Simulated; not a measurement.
# Bi on the Ba site in BaO: how the atoms around it move

Bi on the Ba site in BaO, a crystal with space group Fm3̄m: neutral, in a supercell of 54 atoms whose total spin moment was set to 1 μB. The atoms were relaxed with r²SCAN.

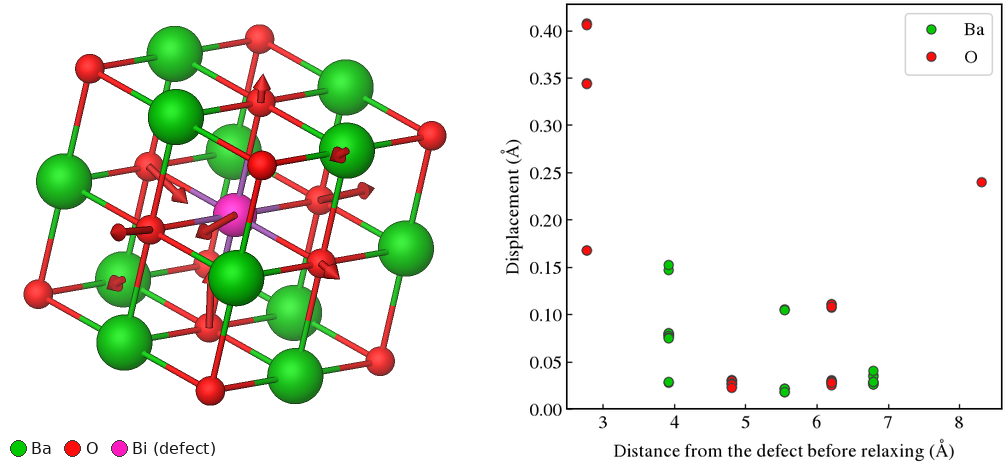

Left: the surroundings of the defect before relaxing, with arrows 4 times as long as the displacements. Right: how far each other atom moves.

The nearest neighbours of the Bi atom are six O. Some of them move toward it and others away: O from 2.77 Å to 2.20–3.21 Å. Bi itself leaves the site's centre by 0.34 Å. The largest displacement of another atom is 0.41 Å; beyond 5.9 Å, half the shortest distance between a defect and its periodic image, no atom moves by more than 0.24 Å.

Run time: 15 min on 4 threads of Arm Neoverse V1, shared host (relaxation of atoms, r2SCAN, spin-polarised, Ba26BiO27, 54 atoms, k-mesh 1×1×1, cutoff 500 eV).
